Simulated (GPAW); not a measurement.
# Ca3GeO (Pm-3m): the O K absorption edge

Aim: the near-edge shape at the O K edge of Ca3GeO (Pm-3m), and what the core hole does to it.

Calculated with GPAW 26.7.0; X-ray absorption from dipole matrix elements to empty bands, plane-wave PAW LDA.

### 1. The structure

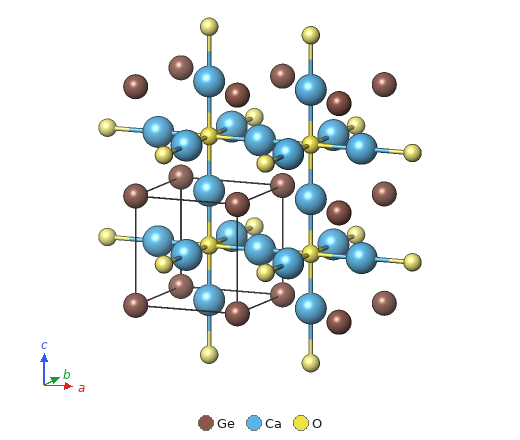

The starting structure, seen slightly off an axis (germanium brown, calcium blue, oxygen yellow). 2×1×2 cells are drawn. Some periodic images of atoms are drawn too.

As a file:

```
Ge Ca O
1.0
     4.72800    0.00000    0.00000
     0.00000    4.72800    0.00000
     0.00000    0.00000    4.72800
Ge Ca O
1 3 1
Direct
  0.00000 0.00000 0.00000
  0.50000 0.00000 0.50000
  0.00000 0.50000 0.50000
  0.50000 0.50000 0.00000
  0.50000 0.50000 0.50000
```

### 2. Ground state of the crystal

The ground state comes first: it tells whether the system has a gap, which decides how the excited electron is treated.

The input, scf.py:

```python
import numpy as np
from ase import Atoms
from ase.parallel import parprint, paropen
from gpaw import GPAW, PW, FermiDirac, Mixer, MixerDif, setup_paths
from gpaw.test import gen
setup_paths.insert(0, '.')
gen('O', name='nch1s', xcname='LDA', corehole=(1, 0, 0), write_xml=True)
from gpaw.mpi import world
world.barrier()

atoms = Atoms('GeCa3O',
    cell=[[4.728, 0, 0],
     [0, 4.728, 0],
     [0, 0, 4.728]],
    scaled_positions=[[0, 0, 0],
     [0.5, 0, 0.5],
     [0, 0.5, 0.5],
     [0.5, 0.5, 0],
     [0.5, 0.5, 0.5]],
    pbc=True)
atoms.calc = calc = GPAW(legacy_gpaw=True, mode=PW(500, force_complex_dtype=True), xc='LDA', setups={4: 'nch1s'},
    kpts={'size': (5, 5, 5), 'gamma': True}, occupations=FermiDirac(0.05),
    charge=0, mixer=Mixer(0.1, 5, 50), maxiter=150,
    convergence={'density': 0.0001, 'eigenstates': 1e-6}, txt='scf.txt')
energy = atoms.get_potential_energy() + calc.get_reference_energy()
ef = calc.get_fermi_level()
out = dict(energy=energy, fermi=ef, forces=atoms.get_forces().tolist())
parprint(f'all-electron energy {energy:.4f} eV, Fermi level {ef:.4f} eV')
ev = np.array([[calc.get_eigenvalues(k, s) for k in range(len(calc.get_ibz_k_points()))] for s in range(calc.get_number_of_spins())])
out['homo'], out['lumo'], out['counts'] = ev[ev < ef].max(), ev[ev > ef].min(), sorted(set((ev < ef).sum((0, 2)).tolist()))
out['filled'] = (ev[:, 0] < ef).sum(1).tolist()
import json
with paropen('out.json', 'w') as f:
    json.dump(out, f)
```

Started as:

```console
> OMP_NUM_THREADS=1 mpirun -n 4 gpaw python scf.py
```

Numbers of over 12 decimals in the logs are rounded to 6 here.

Output:

```text
Input parameters:
  convergence: {density: 0.0001,
                eigenstates: 1e-06}
  kpts: {gamma: True,
         size: (5, 5, 5)}
  maxiter: 150
  mixer: {backend: pulay,
          beta: 0.1,
          method: separate,
          nmaxold: 5,
          weight: 50}
  mode: {ecut: 500.0,
         force_complex_dtype: True,
         name: pw}
  occupations: {fixmagmom: False,
                name: fermi-dirac,
                width: 0.05}
  setups: {4: nch1s}

Initialize ...

[... PAW data sets ...]

Reference energy: -114444.964346  # eV

Spin-paired calculation

[... convergence settings ...]
Symmetries present (total): 48
  [... symmetry matrices ...]

125 k-points: 5 x 5 x 5 Monkhorst-Pack grid
10 k-points in the irreducible part of the Brillouin zone
       k-points in crystal coordinates                weights
   0:     0.00000000    0.00000000    0.00000000          1/125
   1:     0.20000000    0.00000000    0.00000000          6/125
   2:     0.20000000    0.20000000    0.00000000         12/125
   3:     0.20000000    0.20000000    0.20000000          8/125
   4:     0.40000000    0.00000000    0.00000000          6/125
   5:     0.40000000    0.20000000    0.00000000         24/125
   6:     0.40000000    0.20000000    0.20000000         24/125
   7:     0.40000000    0.40000000    0.00000000         12/125
   8:     0.40000000    0.40000000    0.20000000         24/125
   9:     0.40000000    0.40000000    0.40000000          8/125

Wave functions: Plane wave expansion
  Cutoff energy: 500.000 eV
  Number of coefficients (min, max): 2668, 2721
  Pulay-stress correction: 0.000000 eV/Ang^3 (de/decut=0.000000)
  Using FFTW library
  Wavefunction extrapolation:
    Improved wavefunction reuse through dual PAW basis

Occupation numbers: Fermi-Dirac:
  width: 0.0500  # eV

Eigensolver
   Davidson(niter=2)

Densities:
  Coarse grid: 25*25*25 grid
  Fine grid: 50*50*50 grid
  Total Charge: 0.000000

Density mixing:
  Method: separate
  Backend: pulay
  Linear mixing parameter: 0.1
  old densities: 5
  Width of damping distribution: 1.1
  Damping of long wavelength oscillations: 50

[... Hamiltonian set-up ...]
Number of atoms: 5
Number of atomic orbitals: 23
Number of bands in calculation: 23
Number of valence electrons: 40
Bands to converge: occupied

... initialized

Initializing position-dependent things.

Density initialized from atomic densities
Creating initial wave functions:
  23 bands from LCAO basis set

Positions:
   0 Ge     0.000000    0.000000    0.000000    ( 0.0000,  0.0000,  0.0000)
   1 Ca     2.364000    0.000000    2.364000    ( 0.0000,  0.0000,  0.0000)
   2 Ca     0.000000    2.364000    2.364000    ( 0.0000,  0.0000,  0.0000)
   3 Ca     2.364000    2.364000    0.000000    ( 0.0000,  0.0000,  0.0000)
   4 O      2.364000    2.364000    2.364000    ( 0.0000,  0.0000,  0.0000)

Unit cell:
           periodic     x           y           z      points  spacing
  1. axis:    yes    4.728000    0.000000    0.000000    25     0.1891
  2. axis:    yes    0.000000    4.728000    0.000000    25     0.1891
  3. axis:    yes    0.000000    0.000000    4.728000    25     0.1891

  Lengths:   4.728000   4.728000   4.728000
  Angles:   90.000000  90.000000  90.000000

Effective grid spacing dv^(1/3) = 0.1891

iter:   1   -26.851476
iter:   2   -26.404470   -0.47  -1.07
iter:   3   -26.026412   -0.73  -1.21
iter:   4   -26.064180   -1.44  -1.41
iter:   5   -26.058311   -2.23  -1.53
iter:   6   -26.058096c  -2.18  -2.15
iter:   7   -26.060332c  -3.14  -2.54
iter:   8   -26.056115c  -3.55  -2.46
iter:   9   -26.053756c  -3.54  -2.67
iter:  10   -26.053851c  -4.37  -3.06
iter:  11   -26.053871c  -4.73  -3.12
iter:  12   -26.053926c  -4.52  -3.48
iter:  13   -26.053889c  -5.36  -3.32
iter:  14   -26.053868c  -5.65  -3.55
iter:  15   -26.053853c  -5.44  -3.73
iter:  16   -26.053854c  -6.15c -4.37c

Converged after 16 iterations.

Dipole moment: (-0.000000, -0.000000, -0.000000) |e|*Ang

Energy contributions relative to reference atoms: (reference = -114444.964346)

Kinetic:        +14.984141
Potential:       -5.208677
External:        +0.000000
XC:             -33.962342
Entropy (-ST):   -0.002739
Local:           -1.865607
SIC:             +0.000000
--------------------------
Free energy:    -26.055223
Extrapolated:   -26.053854

Showing only first 2 kpts
 Kpt  Band  Eigenvalues  Occupancy
  0    18      6.17172    1.56239
  0    19      6.24290    0.92476
  0    20      6.24290    0.92476
  0    21      6.24290    0.92476

  1    18      5.73896    1.99990
  1    19      5.73896    1.99990
  1    20      6.47334    0.01699
  1    21      6.97097    0.00000

Fermi level: 6.23536

No gap
No difference between direct/indirect transitions

Forces in eV/Ang:
  0 Ge    0.00000    0.00000    0.00000
  1 Ca    0.00000    0.00000   -0.00000
  2 Ca    0.00000    0.00000    0.00000
  3 Ca   -0.00000   -0.00000    0.00000
  4 O     0.00000    0.00000    0.00000
Scalar-relativistic atomic LDA calculation for O (Oxygen, Z=8)
Core hole in 1s state (1s occupation: 2.0)
300 radial gridpoints.
|------------------------------------------------|
|------------------------------------------------|
[... the atom generator's iteration count ...]

Energy contributions:
-------------------------
Kinetic:      +74.266897
XC:            -7.772280
Potential:   -141.018865
-------------------------
Total:        -74.524248

state      eigenvalue         ekin         rmax
-----------------------------------------------
1s^2.0 :   -18.772897    28.821965        0.130
2s^2.0 :    -0.872866     3.204810        0.874
2p^4.0 :    -0.337925     2.553337        0.813
-----------------------------------------------
(units: Bohr and Hartree)

Generating PAW setup
Kinetic energy of the core from tauc = 57.689706
Cutoffs:
rc(s)=1.300
rc(p)=1.130
rc(d)=1.170
rc(vbar)=1.300
rc(comp)=1.260
rc(nct)=1.300

Kinetic energy of the core states: 57.643930
Charge: 0.0
Core electrons: 2.0
Valence electrons: 6.0
Pseudo-core charge: 0.000776
Shape function alpha=6.299
Pseudo-electron charge 5.666261
state    eigenvalue         norm
--------------------------------
2s(2) :    -0.872866     1.079797
*s    :     0.127134
2p(4) :    -0.337925     0.876472
*p    :     0.662075
*d    :     0.000000
--------------------------------

Diagonalizing with gridspacing h=0.050

state   all-electron     PAW
-------------------------------
2s:      -0.872866    -0.873954
2p:      -0.337925    -0.341740
*d:                    0.050276
*f:                    0.077289
-------------------------------
all-electron energy -114471.0182 eV, Fermi level 6.2354 eV
```

The job ended after 5.7 s (4 MPI ranks of Intel Xeon Platinum 8488C (Sapphire Rapids), shared host; peak memory 0.17 GiB).

The mesh shows no gap, so the system is treated as a metal and the core electron is put at the Fermi level (neutral cell).

### 3. Spectrum without a core hole, O atom 5

Without a hole the spectrum is the empty density of states of the right symmetry on the absorber, weighted by matrix elements. It needs only the small cell and serves as the baseline. The data set with a hole of occupation 0 only carries the core orbital.

The absorber has 6 Ca at 2.36 Å (octahedral, site symmetry m-3m).

The input, xas.py:

```python
import numpy as np
from ase import Atoms
from ase.parallel import parprint, paropen
from gpaw import GPAW, PW, FermiDirac, Mixer, MixerDif, setup_paths
from gpaw.test import gen
setup_paths.insert(0, '.')
gen('O', name='nch1s', xcname='LDA', corehole=(1, 0, 0), write_xml=True)
from gpaw.mpi import world
world.barrier()

atoms = Atoms('GeCa3O',
    cell=[[4.728, 0, 0],
     [0, 4.728, 0],
     [0, 0, 4.728]],
    scaled_positions=[[0, 0, 0],
     [0.5, 0, 0.5],
     [0, 0.5, 0.5],
     [0.5, 0.5, 0],
     [0.5, 0.5, 0.5]],
    pbc=True)
atoms.calc = calc = GPAW(legacy_gpaw=True, mode=PW(500, force_complex_dtype=True), xc='LDA', setups={4: 'nch1s'},
    kpts={'size': (7, 7, 7), 'gamma': True}, occupations=FermiDirac(0.1),
    charge=0, mixer=Mixer(0.1, 5, 50), maxiter=150,
    convergence={'density': 0.0001, 'eigenstates': 1e-6}, txt='scf.txt')
energy = atoms.get_potential_energy() + calc.get_reference_energy()
ef = calc.get_fermi_level()
out = dict(energy=energy, fermi=ef, forces=atoms.get_forces().tolist())
parprint(f'all-electron energy {energy:.4f} eV, Fermi level {ef:.4f} eV')
ev = np.array([[calc.get_eigenvalues(k, s) for k in range(len(calc.get_ibz_k_points()))] for s in range(calc.get_number_of_spins())])
out['homo'], out['lumo'], out['counts'] = ev[ev < ef].max(), ev[ev > ef].min(), sorted(set((ev < ef).sum((0, 2)).tolist()))
out['filled'] = (ev[:, 0] < ef).sum(1).tolist()

from ase.units import Ha
from gpaw.xas import dipole_matrix_elements
nb = int(calc.get_number_of_electrons() / 2) + 66
top, nb = nb, nb + 8 + nb // 12
nscf = calc.fixed_density(kpts={'size': (7, 7, 7), 'gamma': True}, nbands=nb,
    convergence={'bands': top, 'eigenstates': 5e-3}, maxiter=60, txt='nscf.txt')
cell = atoms.cell.array
ops = [cell.T @ U.T @ np.linalg.inv(cell.T) for U in nscf.wfs.kd.symmetry.op_scc]
E = np.arange(-25, 34, 0.1)
fwhm = np.interp(E, [4, 25], [0.9, 3.5])
Y, X, zero, highest = 0, 0, 1e9, 1e9
for spin in range(nscf.get_number_of_spins()):
    wfs = nscf.wfs
    mine = wfs.bd.get_slice()  # this rank's bands
    A = dipole_matrix_elements(wfs.setups[4])
    eps = np.zeros((wfs.kd.nibzkpts, nb))
    d = np.zeros((3, A.shape[1], wfs.kd.nibzkpts, nb), complex)
    for kpt in wfs.kpt_u:
        if kpt.s == spin and 4 in kpt.P_ani:
            eps[kpt.k, mine] = kpt.eps_n * Ha
            d[:, :, kpt.k, mine] = (kpt.weight * wfs.nspins / 2) ** 0.5 * np.inner(A, kpt.P_ani[4])
    world.sum(eps)
    world.sum(d)
    T = np.einsum('amkn,bmkn->abkn', d, d.conj()).real
    T = sum(np.einsum('ai,ijkn,bj->abkn', R, T, R) for R in ops) / len(ops)
    empty = eps > ef
    zero, highest = min(zero, eps[empty].min()), min(highest, eps[:, top - 1].min())
    lines = [(eps, T, empty)] if spin == 0 else lines + [(eps, T, empty)]
for eps, T, empty in lines:
    f = np.einsum('aakn->akn', T).reshape(3, -1)
    x = eps.ravel() - zero
    w = np.interp(x, E, fwhm) / 2.35482
    g = np.exp(-0.5 * ((E[:, None] - x) / w) ** 2) / (w * (2 * np.pi) ** 0.5)
    Y = Y + (f * empty.ravel()) @ g.T
    X = X + (f * ~empty.ravel()) @ g.T
out.update(E=E.round(2).tolist(), xas=Y.tolist(), xes=X.tolist(), zero=zero, valid=highest - zero, nk=len(eps), nb=nb)
for i in range(0, len(E), 10):
    parprint(f'{E[i]:7.2f}', *(f'{v:10.3e}' for v in Y[:, i]))
import json
with paropen('out.json', 'w') as f:
    json.dump(out, f)
```

Started as:

```console
> OMP_NUM_THREADS=1 mpirun -n 4 gpaw python xas.py
```

Output:

```text
Input parameters:
  convergence: {density: 0.0001,
                eigenstates: 1e-06}
  kpts: {gamma: True,
         size: (7, 7, 7)}
  maxiter: 150
  mixer: {backend: pulay,
          beta: 0.1,
          method: separate,
          nmaxold: 5,
          weight: 50}
  mode: {ecut: 500.0,
         force_complex_dtype: True,
         name: pw}
  occupations: {fixmagmom: False,
                name: fermi-dirac,
[...]
*p    :     0.662075
*d    :     0.000000
--------------------------------

Diagonalizing with gridspacing h=0.050

state   all-electron     PAW
-------------------------------
2s:      -0.872866    -0.873954
2p:      -0.337925    -0.341740
*d:                    0.050276
*f:                    0.077289
-------------------------------
all-electron energy -114471.0360 eV, Fermi level 6.1926 eV
[...]
32.00  6.158e-05  6.158e-05  6.158e-05
  33.00  5.938e-05  5.938e-05  5.938e-05
[key lines of the parts left out:]
Converged after 17 iterations.
Dipole moment: (-0.000000, -0.000000, -0.000000) |e|*Ang
Free energy:    -26.075052
Fermi level: 6.19264
```

The job ended after 14 s (4 MPI ranks; peak memory 0.26 GiB; 57 s of CPU time).

The O K spectrum, O atom 5, no core hole (energy from the lowest empty level; intensity scaled to a mean of 1 over the first 20 eV):

| E (eV) | intensity |
| --- | --- |
| -2.0 | 0.00 |
| -0.5 | 0.00 |
| 1.0 | 0.69 |
| 2.5 | 1.14 |
| 4.0 | 0.82 |
| 5.5 | 3.00 |
| 7.0 | 1.29 |
| 8.5 | 1.29 |
| 10.0 | 0.39 |
| 11.5 | 0.48 |
| 13.0 | 0.69 |
| 14.5 | 0.92 |
| 16.0 | 0.84 |
| 17.5 | 0.66 |
| 19.0 | 0.69 |
| 20.5 | 0.76 |
| 22.0 | 0.90 |
| 23.5 | 0.92 |
| 25.0 | 0.93 |
| 26.5 | 0.88 |

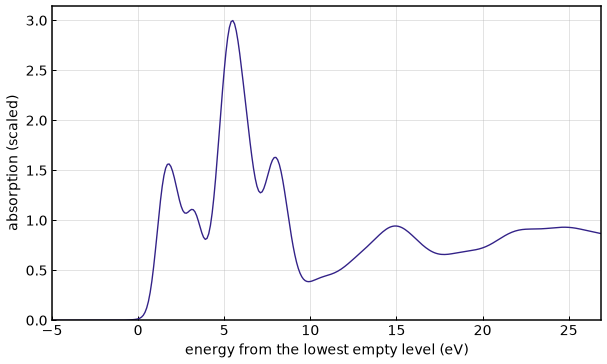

The O K edge, O atom 5, no core hole: main maxima at 1.8, 5.5 and 8.0 eV.

Main maxima below 24 eV (height): 1.8 eV (1.56), 5.5 eV (3.00), 8.0 eV (1.63) and 14.9 eV (0.94). A K edge sees empty p states on the absorber.

The same matrix elements for filled bands give the O K emission of O atom 5 (ground-state approximation; energy from the lowest empty level, largest value 1):

| E (eV) | emission |
| --- | --- |
| -24.0 | 0.00 |
| -22.5 | 0.00 |
| -21.0 | 0.00 |
| -19.5 | 0.00 |
| -18.0 | 0.00 |
| -16.5 | 0.00 |
| -15.0 | 0.00 |
| -13.5 | 0.00 |
| -12.0 | 0.00 |
| -10.5 | 0.00 |
| -9.0 | 0.00 |
| -7.5 | 0.00 |
| -6.0 | 0.23 |
| -4.5 | 0.72 |
| -3.0 | 0.01 |
| -1.5 | 0.02 |
| 0.0 | 0.00 |
| 1.5 | 0.00 |
| 3.0 | 0.00 |

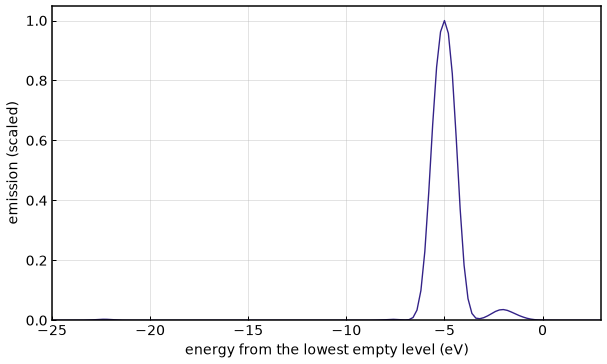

X-ray emission from the filled bands.

Emission maxima: -5.0 eV (1.00).

### 4. Supercell without a hole, the energy reference

The photon energy needs a difference of total energies, so the cell and mesh of the coming hole run are first run without a hole.

Changes to scf.py since step 2:

```diff
@@ -10,14 +10,19 @@
 
-atoms = Atoms('GeCa3O',
-    cell=[[4.728, 0, 0],
-     [0, 4.728, 0],
-     [0, 0, 4.728]],
+atoms = Atoms('Ge2Ca6O2',
+    cell=[[4.728, 0, 4.728],
+     [0, 4.728, 4.728],
+     [-4.728, 0, 4.728]],
     scaled_positions=[[0, 0, 0],
      [0.5, 0, 0.5],
+     [0.5, 0, 0],
+     [0, 0, 0.5],
+     [0, 0.5, 0],
+     [0.5, 0.5, 0.5],
      [0, 0.5, 0.5],
      [0.5, 0.5, 0],
-     [0.5, 0.5, 0.5]],
+     [0.25, 0.5, 0.75],
+     [0.75, 0.5, 0.25]],
     pbc=True)
-atoms.calc = calc = GPAW(legacy_gpaw=True, mode=PW(500, force_complex_dtype=True), xc='LDA', setups={4: 'nch1s'},
-    kpts={'size': (5, 5, 5), 'gamma': True}, occupations=FermiDirac(0.05),
+atoms.calc = calc = GPAW(legacy_gpaw=True, mode=PW(500, force_complex_dtype=True), xc='LDA', setups={8: 'nch1s'},
+    kpts={'size': (5, 5, 5), 'gamma': True}, occupations=FermiDirac(0.1),
     charge=0, mixer=Mixer(0.1, 5, 50), maxiter=150,
```

Started as:

```console
> OMP_NUM_THREADS=1 mpirun -n 4 gpaw python scf.py
```

Output:

```text
Input parameters:
  convergence: {density: 0.0001,
                eigenstates: 1e-06}
  kpts: {gamma: True,
         size: (5, 5, 5)}
  maxiter: 150
  mixer: {backend: pulay,
          beta: 0.1,
          method: separate,
          nmaxold: 5,
          weight: 50}
  mode: {ecut: 500.0,
         force_complex_dtype: True,
         name: pw}
  occupations: {fixmagmom: False,
                name: fermi-dirac,
[...]
2s(2) :    -0.872866     1.079797
*s    :     0.127134
2p(4) :    -0.337925     0.876472
*p    :     0.662075
*d    :     0.000000
--------------------------------

Diagonalizing with gridspacing h=0.050

state   all-electron     PAW
-------------------------------
2s:      -0.872866    -0.873954
2p:      -0.337925    -0.341740
*d:                    0.050276
*f:                    0.077289
-------------------------------
all-electron energy -228942.0825 eV, Fermi level 6.2208 eV
[key lines of the parts left out:]
Converged after 16 iterations.
Dipole moment: (-0.000000, -0.000000, -0.000000) |e|*Ang
Free energy:    -52.158952
Fermi level: 6.22077
```

Run time: 16 s. Hardware: 4 MPI ranks; peak memory 0.23 GiB.

Reference energy: -228942.082 eV with the cores included.

(Part 1 of 3 ends here.)

[Banner, clock and machine lines of the logs are left out without a mark of their own.]

[Logs are printed without paths, hosts, clocks, repeated set-up lines and the standing remarks that a program may print on its own settings, such as how far it seeks lower states.]

[Hosts, paths, dates, database ids (printed as entryN), source tags and the programs' standing remarks are cut or masked in the printed files.]

[Lists of maxima count a maximum above −3 eV only where it reaches 4 % of the highest in the window and stands out from its surroundings by 2 % of it (1.5 % where it reaches 55 %); shoulders and weaker maxima are passed over, and of the rest the first, up to two pre-edge ones and the few strongest are named.]
